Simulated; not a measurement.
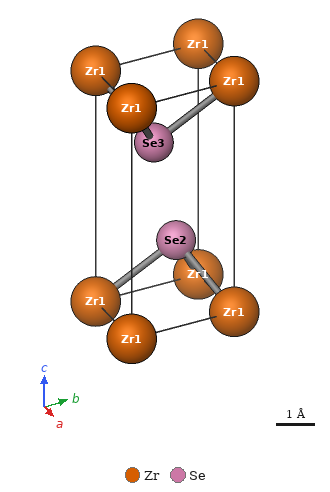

**Figure 1.** The structure as given in the input (ball-and-stick view of the cell of the calculation, seen slightly off an axis; atoms are numbered from 1 in the order of the input). An atom can appear more than once, as a periodic image. Near neighbours in the periodic cell (some may lie outside the picture): Zr has 6 Se at 2.70 Å; Se has 3 Zr at 2.70 Å.

# Single-point calculation, with input and output: ZrSe₂

The run: single-point calculation of ZrSe₂ (P-3m1, 3 atoms in the cell). Method and program: DFT, r2SCAN, plane waves, PAW, no spin polarisation.

The structure derives from an entry of the Crystallography Open Database. Figures and captions count atoms from 1; the log counts them from 0 in places.

The input
```yaml
crystal:
  lattice:
    - [3.840567649, 0.0, 0.0]
    - [-1.9202838245, 3.326029149, 0.0]
    - [0.0, 0.0, 6.3969502811]
  atoms:
    - { symbol: Zr, position: [0.0, 0.0, 0.0] }
    - { symbol: Se, position: [0.3333333333, 0.6666666667, 0.2418976493] }
    - { symbol: Se, position: [0.6666666667, 0.3333333333, 0.7581023507] }
basis:
  ecutwfc: 500
kpoints:
  mp_grid: { grid: [9, 9, 4] }
hamiltonian:
  xc: r2scan
scf:
  occupations: { method: gaussian, width: 0.02 }
  eigensolver: { kind: davidson }
output:
  forces: true
  eigenvalues: true
  stress: true
```

Run on 2 threads of Arm Neoverse V2, 24 GiB of memory available, shared host.

Run as:
```bash
dft run input.yaml --threads 2 --pin off --max-ram 5120MiB --backend cpu --events-out ev --progress --plain --runs-dir out
```

Log
```
Engine: dft, aarch64-unknown-linux-gnu
Pseudopotentials: kind: paw
Pseudopotential: Zr, paw, valence charge 12, recommended cutoff 500 eV (meta_gga), Zr.paw
Pseudopotential: Se, paw, valence charge 16, recommended cutoff 500 eV (meta_gga), Se.paw
Functional definition: r2SCAN
  parameter k0 = 0.174
  parameter k1 = 0.065
  parameter a1 = 4.9479
  exchange = r2scan_x(k0 = k0, k1 = k1, a1 = a1)
  correlation = r2scan_c
Crystal: 3 atoms, lattice volume = 81.714 Å³
Basis set: ecut = 500 eV, 2057 PW (Γ), exchange–correlation on 120×120×192 points (64 copies of the dense FFT grid, shifted against one another)
Bands: 27, of which v1, the nominal top of the filled ones, is band 22 counted from 1 (21 counted from 0)
Symmetry: 12 space group operations
Space group: P-3m1 (ITA 164), of the structure as read, at distance tolerance 4.3e-5 Å
k-points: 43 of 324
Non-local potential: Zr, projectors of the file, l = 0: 3, l = 1: 2, l = 2: 2, l = 3: 2
Non-local potential: Se, projectors of the file, l = 0: 2, l = 1: 2, l = 2: 3, l = 3: 1
PAW form: soft (Blöchl's): semilocal exchange-correlation on the pseudo side does not see the compensation charge
PAW frozen core: Zr, regenerated for the run's functional (the file was generated under x = pbe(κ = 0.804, μ = 0.2195149727645171), c = pbe(β = 0.06672455060314922))
PAW frozen core: Se, regenerated for the run's functional (the file was generated under x = pbe(κ = 0.804, μ = 0.2195149727645171), c = pbe(β = 0.06672455060314922))
PAW one-centre angular grid: Zr, 590 points (default); XC on 160 Gauss nodes
PAW one-centre angular grid: Se, 590 points (default); XC on 160 Gauss nodes
Initial density: superposition of atomic densities (neutral atoms: chi_scale 0, normalization atom), corrected by the library's trained network
Initial wavefunctions: pseudopotential atomic-orbital guess
Functional: x = r2scan, c = r2scan; τ floored in thin density (d = 2e-4 eV/Å³)
SCF iter   1: F=—  HF=-15156.027855 eV  |F-HF|=—  |Δ(HF+E_count)|=         —  Δρ=9.83e-3  dr2=2.33e-1  dr2_τ=2.24e-2  ethr=1.77e-3  ⟨swp⟩=5.7  Hψ=4319  notcnv=0
preconditioner: auto → Resta (q_TF=auto, 2.461 Å⁻¹)  ε∞=4.8  [insulator: Δε(μ)=1.108 eV  Ē_g=8.454 eV  σ=0.020 eV  W_gap=1.00  n_scr=22 (ndim 8)  ℏωp=16.4 eV  f_vac=0.111  D(μ)=0.00/eV (n_scr^D=0)  ε∞_Penn≈4.8]
iter 2 solved again at ethr=1.59e-5 eV; its pass at ethr=5.29e-4 eV (dr2=7.01e-3 eV) is discarded
SCF iter   2: F=—  HF=-15156.012386 eV  |F-HF|=—  |Δ(HF+E_count)|=   1.55e-2  Δρ=2.86e-3  dr2=6.87e-3  dr2_τ=4.44e-3  ethr=1.59e-5  ⟨swp⟩=3.6  Hψ=5322  notcnv=0  defer=3
SCF iter   3: F=—  HF=-15156.014659 eV  |F-HF|=—  |Δ(HF+E_count)|=   2.27e-3  Δρ=1.52e-3  dr2=1.36e-3  dr2_τ=7.98e-5  ethr=1.56e-5  ⟨swp⟩=3.2  Hψ=2480  notcnv=0
automatic band count: iteration 3 solves 26 bands in place of 27: the levels show a gap, and the empty bands left out lie too high to hold charge; the band table lists the bands solved (type scf.n_extra_bands for more)
SCF iter   4: F=—  HF=-15156.015187 eV  |F-HF|=—  |Δ(HF+E_count)|=   5.28e-4  Δρ=3.20e-4  dr2=8.84e-5  dr2_τ=4.29e-6  ethr=3.09e-6  ⟨swp⟩=3.5  Hψ=2439  notcnv=0  defer=1
SCF iter   5: F=—  HF=-15156.015233 eV  |F-HF|=—  |Δ(HF+E_count)|=   4.62e-5  Δρ=1.15e-4  dr2=1.28e-5  dr2_τ=3.81e-7  ethr=2.01e-7  ⟨swp⟩=4.2  Hψ=2664  notcnv=0
SCF iter   6: F=—  HF=-15156.015238 eV  |F-HF|=—  |Δ(HF+E_count)|=   4.96e-6  Δρ=3.51e-5  dr2=2.70e-6  dr2_τ=9.78e-8  ethr=2.90e-8  ⟨swp⟩=4.0  Hψ=2529  notcnv=0
SCF iter   7: F=-15156.015238 eV  HF=-15156.015238 eV  |F-HF|=1.20e-8  |Δ(HF+E_count)|=   2.93e-8  Δρ=8.07e-6  dr2=7.76e-8  dr2_τ=1.43e-9  ethr=6.13e-9  ⟨swp⟩=4.0  Hψ=2749  notcnv=0
SCF 1 converged in 7 iterations: F = -15156.015238 eV  dr2 = 7.76e-8
  Residual-converged pass: ⟨swp⟩=4.0  Hψ=3272  notcnv=0  max |occ|·‖R‖ = 6.5e-6 eV (tolerance 6.7e-6 eV)  dr2=7.42e-8  dr2_τ=1.33e-9  dr2_onsite=1.91e-8  max |Δocc| = 6.6e-226
  greatest PAW one-centre occupation: 1.000 electrons in one spin orbital (limit 2), on the Se atom at site 2 (counted from 0), in its partial waves of l = 2
```

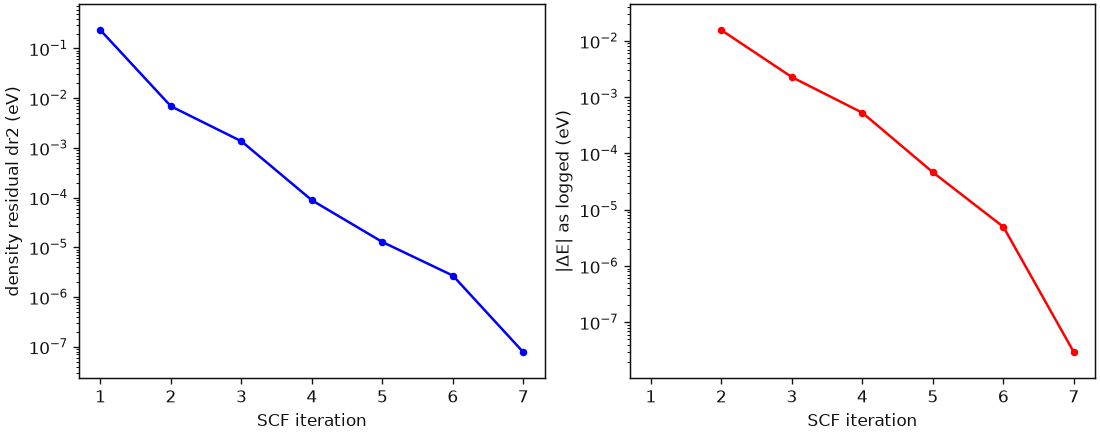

**Figure 2.** Convergence of the self-consistent field: density residual dr2 and size of the energy change against the SCF iteration. The residual falls at every step.

```
SCF converged after 7 iterations
Free energy (F): -15156.015238 eV
Harris-Foulkes:  -15156.015238 eV  (|F-HF|=1.20e-8)
Internal energy: -15156.015238 eV  (E = F + TS)
E sigma→0 (E₀):  -15156.015238 eV
Fermi energy:    8.021109 eV
--- Per-component energies (eV) ---
  E_band       = -966.761135
  E_kinetic    = 568.724671
  E_local      = -6150.269420  (includes V_loc(G=0)·N_el)
  E_nonlocal   = -1114.135456
  E_hartree    = 2897.157307
  E_xc         = -353.228119
  E_vxc        = -423.316881  (∫ρ·V_xc dr)
  E_paw        = -6819.457289  (= ΣΔE_a)
  E_vpaw       = 335.261215  (= ΣTr[D̂ρ^β])
  E_aug_tail   = -0.000407  (compensation charges beyond the density's cutoff)
  E_vtau       = 22.656732  (kinetic-family band-sum trace: ∫τ·v_τ [+ j·A + Jᵃ·Aᵃ] dr)
  E_ewald      = -4181.112244
  E_core_change = -3.694282  (= ΣΔE_core)
  E_smearing   = -0.000000  (= −TS)
  E_closure    = 0.000000  (closes the sum)
  Σ components = -15156.015238   (vs F -15156.015238, Δ=0.00e0)
--- Forces (eV/Å), atoms counted from 1 ---
  atom   1  Zr    -0.00000000    -0.00000000     0.00000000
  atom   2  Se    -0.00000000    -0.00000000     0.00678830
  atom   3  Se    -0.00000000     0.00000000    -0.00678830
  max |Σ_I F_I| component: 4.63e-18 eV/Å
--- Stress (GPa, compression-positive) ---
       -1.000865      -0.000000       0.000000
       -0.000000      -1.000865       0.000000
        0.000000       0.000000       0.032341
  P = ⅓ Tr σ = -0.6565 GPa (-6.565 kbar)
--- Band table (eV; the first three rows and the last of 43) ---
  k-point 0: bands = ["-43.5689", "-39.8599", "-39.8599", "-39.8598", "-39.8598", "-39.8524", "-39.8524", "-39.8521", "-39.8521", "-39.8520", "-39.8518", "-20.8875", "-20.7851", "-20.7851", "-5.8240", "-4.6448", "3.1874", "4.8942", "4.8942", "7.5376", "7.5725", "7.5725", "9.0257", "9.0257", "9.6534", "12.3106"]
  k-point 1: bands = ["-43.5689", "-39.8599", "-39.8599", "-39.8597", "-39.8597", "-39.8524", "-39.8524", "-39.8521", "-39.8521", "-39.8520", "-39.8518", "-20.8876", "-20.7850", "-20.7850", "-5.7447", "-4.7641", "3.5513", "4.9098", "4.9098", "6.7112", "7.5165", "7.5165", "9.0169", "9.0169", "9.8905", "12.4446"]
  k-point 2: bands = ["-43.5689", "-39.8600", "-39.8600", "-39.8596", "-39.8596", "-39.8524", "-39.8524", "-39.8521", "-39.8521", "-39.8519", "-39.8519", "-20.8877", "-20.7851", "-20.7851", "-5.6425", "-4.9051", "4.0991", "4.9259", "4.9259", "5.8415", "7.4615", "7.4615", "9.0078", "9.0078", "10.0055", "12.5848"]
  k-point 42: bands = ["-43.5585", "-39.8598", "-39.8597", "-39.8597", "-39.8573", "-39.8522", "-39.8522", "-39.8522", "-39.8519", "-39.8514", "-39.8514", "-20.9003", "-20.9003", "-20.8410", "-4.6857", "-4.6857", "4.0587", "4.0587", "4.3175", "5.4444", "5.6525", "5.6525", "9.7300", "10.2473", "10.2473", "12.6468"]
```

Summary

- outcome: converged
- space group (tolerance 0.01 Å): P-3m1 (164)
- electrons treated: 44
- free energy: −15156.0152 eV
- Fermi energy: 8.021 eV
- gap on the k-point mesh: 0.90 eV
- pressure: −0.66 GPa
- largest force (length of the vector): 0.007 eV/Å
- wall time: 7.9 s (CPU time 16 s)
- peak memory: 0.59 GiB

Remarks

Settings chosen away from the usual ones: scf.eigensolver.kind set to davidson.
